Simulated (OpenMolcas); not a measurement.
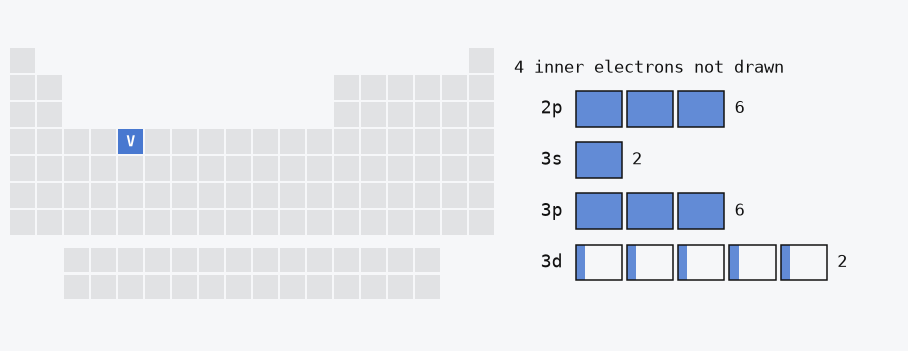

Left, the place of vanadium in the periodic table; right, the outer shells of the leading configuration of the lowest level: a box for each of the 2l + 1 orbitals, shaded by the share of the shell that is filled, with the electron count at the right.

Run report: V³⁺, multiconfigurational calculation

System: V³⁺, among 6 point charges of −1.3 e at 1.86 Å, tetragonal octahedron (D4h), axial distortion 1.12, whose field is part of the energies.
Method: state-averaged SS-CASPT2, IPEA shift 0.25, imaginary shift 0.1 hartree, closed shells 3s 3p correlated, active space 2 electrons in the shell 3d, basis ANO-RCC-VDZP, DKH2 scalar Hamiltonian, spin-orbit coupling by RASSI with atomic mean-field integrals (OpenMolcas).

The input:
```
&GATEWAY
Coord
1

V 0.0 0.0 0.0
Basis=ANO-RCC-VDZP
Group=XYZ
NoMove
AngMom=0.0 0.0 0.0
AMFI
XField
3 Angstrom 0
1.860000 0.000000 0.000000 -1.300000
0.000000 1.860000 0.000000 -1.300000
0.000000 0.000000 2.083200 -1.300000
&SEWARD
&RASSCF
FileOrb=start.orb
Symmetry=1
Spin=3
nActEl=2 0 0
Inactive=3 6
Ras2=5 0
CIRoot=10 10 1
SDav=10
CIMx=300
Iter=120 100
PrWF=0.3
OrbListing=Nothing
MaxOrb=0
>>> COPY $Project.JobIph JOB001
&RASSCF
FileOrb=start.orb
Symmetry=1
Spin=1
nActEl=2 0 0
Inactive=3 6
Ras2=5 0
CIRoot=15 15 1
SDav=15
CIMx=300
Iter=120 100
PrWF=0.3
OrbListing=Nothing
MaxOrb=0
>>> COPY $Project.JobIph JOB002
&RASSI
NrOfJobIphs=2 10 15
1 2 3 4 5 6 7 8 9 10
1 2 3 4 5 6 7 8 9 10 11 12 13 14 15
IphNames
JOB001
JOB002
EJob
SpinOrbit
DIPRint=1.0
SOCoupling=1000.0
Subsets=2
Property=9
'ANGMOM' 1 'ANGMOM' 2 'ANGMOM' 3 'MLTPL  1' 1 'MLTPL  1' 2 'MLTPL  1' 3
'AMFI' 1 'AMFI' 2 'AMFI' 3
SOProperty=3
'ANGMOM' 1 'ANGMOM' 2 'ANGMOM' 3
>>> COPY JOB001 $Project.JobIph
&CASPT2
Multistate=10 1 2 3 4 5 6 7 8 9 10
NoMult
Frozen=2 3
IPEA=0.25
Imaginary=0.1
MaxIter=60
WThr=0.0 0.3 0.05
PrWF=0.5
NoMix
>>> COPY JOB002 $Project.JobIph
&CASPT2
Multistate=15 1 2 3 4 5 6 7 8 9 10 11 12 13 14 15
NoMult
Frozen=2 3
IPEA=0.25
Imaginary=0.1
MaxIter=60
WThr=0.0 0.3 0.05
PrWF=0.5
NoMix
```

The file start.orb holds starting orbitals from an earlier step. A driver script formed the levels outside the program, from RASSI's spin-orbit matrix and the CASPT2 energies (for multi-state variants, the effective Hamiltonian), averaged over the components of each term or state. The log and the time are those of the CASPT2 step.

Launched with:
```bash
OMP_NUM_THREADS=1 MOLCAS_MEM=1689 MOLCAS_PROJECT=a pymolcas a.inp > a.log  # once for each step of the input, in one work folder
```

The program's output (extracts):
```
--- CASPT2 ---
Orbital specifications:
      -----------------------

      Symmetry species                           1   2
                                                ag  au
      Frozen orbitals                            2   3
      Inactive orbitals                          1   3
      Active orbitals                            5   0
      Secondary orbitals                         7  13
      Deleted orbitals                           0   0
      Number of basis functions                 15  19
Type of calculation                        SS-CASPT2
      Fock operator                              state-specific
      IPEA shift                                 0.25
      Real shift                                 0.00
      Imaginary shift                            0.10
      The input orbitals will be transformed to quasi-canonical
Reference energy:        -952.8174574762
      E2 (Non-variational):      -0.2105363613
      Shift correction:          -0.0000822324
      E2 (Variational):          -0.2106185937
      Total energy:            -953.0280760699
      Residual norm:              0.0000002658
      Reference weight:           0.96221
      Contributions to the CASPT2 correlation energy
      Active & Virtual Only:         -0.0037710078
      One Inactive Excited:          -0.0713614718
      Two Inactive Excited:          -0.1354038818
Reference energy:        -952.8130447945
      E2 (Non-variational):      -0.2092597385
      Shift correction:          -0.0000804719
      E2 (Variational):          -0.2093402104
      Total energy:            -953.0223850049
      Residual norm:              0.0000005162
      Reference weight:           0.96265
      Contributions to the CASPT2 correlation energy
      Active & Virtual Only:         -0.0036229877
      One Inactive Excited:          -0.0708097944
      Two Inactive Excited:          -0.1348269564
::    CASPT2 Root  1     Total energy:   -953.02807607
::    CASPT2 Root  2     Total energy:   -953.02238500
::    CASPT2 Root  3     Total energy:   -953.02238501
::    CASPT2 Root  4     Total energy:   -953.00785878
::    CASPT2 Root  5     Total energy:   -953.00608926
::    CASPT2 Root  6     Total energy:   -953.00608926
::    CASPT2 Root  7     Total energy:   -952.98345569
::    CASPT2 Root  8     Total energy:   -952.95328671
::    CASPT2 Root  9     Total energy:   -952.95328669
::    CASPT2 Root 10     Total energy:   -952.93383362
--- CASPT2 ---
Orbital specifications:
      -----------------------

      Symmetry species                           1   2
                                                ag  au
      Frozen orbitals                            2   3
      Inactive orbitals                          1   3
      Active orbitals                            5   0
      Secondary orbitals                         7  13
      Deleted orbitals                           0   0
      Number of basis functions                 15  19
Type of calculation                        SS-CASPT2
      Fock operator                              state-specific
      IPEA shift                                 0.25
      Real shift                                 0.00
      Imaginary shift                            0.10
      The input orbitals will be transformed to quasi-canonical
Reference energy:        -952.7524397514
      E2 (Non-variational):      -0.2222767088
      Shift correction:          -0.0001048781
      E2 (Variational):          -0.2223815869
      Total energy:            -952.9748213383
      Residual norm:              0.0000005353
      Reference weight:           0.95818
      Contributions to the CASPT2 correlation energy
      Active & Virtual Only:         -0.0085325489
      One Inactive Excited:          -0.0718477711
      Two Inactive Excited:          -0.1418963889
Reference energy:        -952.7485957558
      E2 (Non-variational):      -0.2203568052
      Shift correction:          -0.0000956128
      E2 (Variational):          -0.2204524180
      Total energy:            -952.9690481738
      Residual norm:              0.0000006850
      Reference weight:           0.95924
      Contributions to the CASPT2 correlation energy
      Active & Virtual Only:         -0.0076772655
      One Inactive Excited:          -0.0723208522
      Two Inactive Excited:          -0.1403586875
::    CASPT2 Root  1     Total energy:   -952.97482134
::    CASPT2 Root  2     Total energy:   -952.96904817
::    CASPT2 Root  3     Total energy:   -952.96924983
::    CASPT2 Root  4     Total energy:   -952.96924984
::    CASPT2 Root  5     Total energy:   -952.96190327
::    CASPT2 Root  6     Total energy:   -952.93195523
::    CASPT2 Root  7     Total energy:   -952.93195520
::    CASPT2 Root  8     Total energy:   -952.93334814
::    CASPT2 Root  9     Total energy:   -952.92741515
::    CASPT2 Root 10     Total energy:   -952.91966092
::    CASPT2 Root 11     Total energy:   -952.91966088
::    CASPT2 Root 12     Total energy:   -952.90916403
::    CASPT2 Root 13     Total energy:   -952.90160158
::    CASPT2 Root 14     Total energy:   -952.89979365
::    CASPT2 Root 15     Total energy:   -952.80397650
```

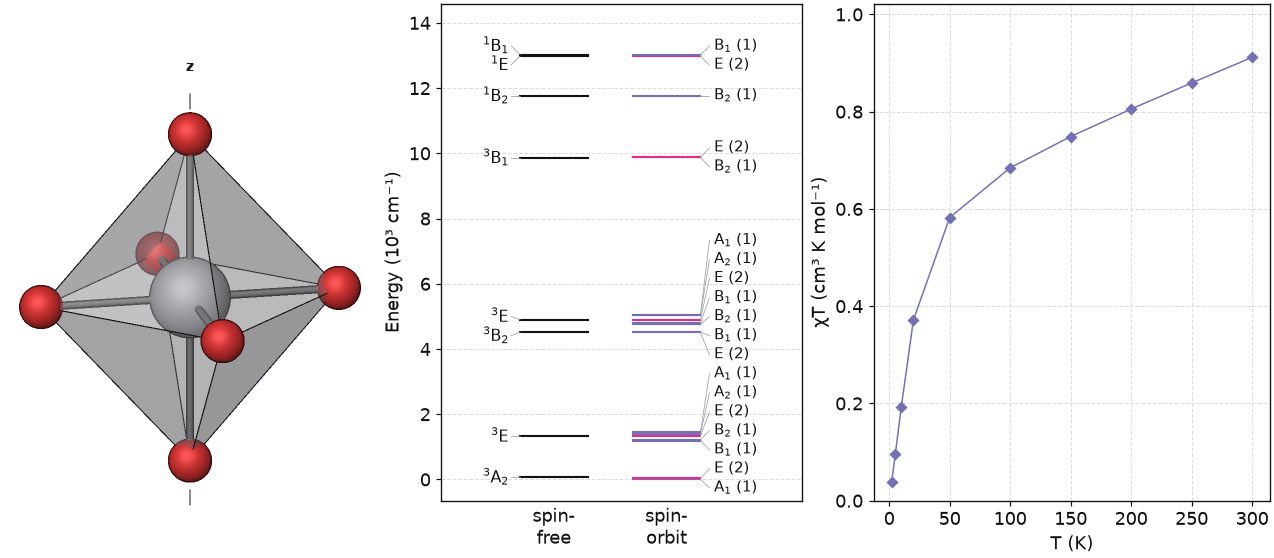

V³⁺ (3d²) among 6 point charges of −1.3 e at 1.86 Å, arranged as: tetragonal octahedron (D4h), axial distortion 1.12, with its levels and susceptibility. Labels give the representation in O, Td, D4 or D3 as the site allows (double group for half-integer spin) where it could be assigned and, in brackets, the degeneracy; spin-free states, where drawn, share the zero of the spin-orbit levels. Powder susceptibility by Van Vleck's formula. The ground level is A₁, non-degenerate, 100 % from states of spin multiplicity 3. The next level lies at 35 cm⁻¹ (E). The lowest spin-free state is ³A₂, from the free-ion F term; of the same spin there follow at 1,250 cm⁻¹ (³E), 4,440 cm⁻¹ (³B₂) and 4,830 cm⁻¹ (³E) above it. χT is 0.0380 cm³ K mol⁻¹ at 2 K and 0.912 at 300 K, an effective moment of 2.70 μB.

Summary:

```
                                 quantity                      value
                                  outcome                  converged
      energy of the lowest spin-free term         −953.02808 hartree
    energy of the lowest spin-orbit level         −953.02841 hartree
                CASPT2 correlation energy            −0.2106 hartree
largest spread among components of a term                   0.0 cm⁻¹
                  lowest reference weight                      0.949
                                 hardware  1 CPU thread, shared host
                                wall time                      1.4 s
```

Notes:

To bear in mind: point charges lack covalency, field too small at true ligand charges.
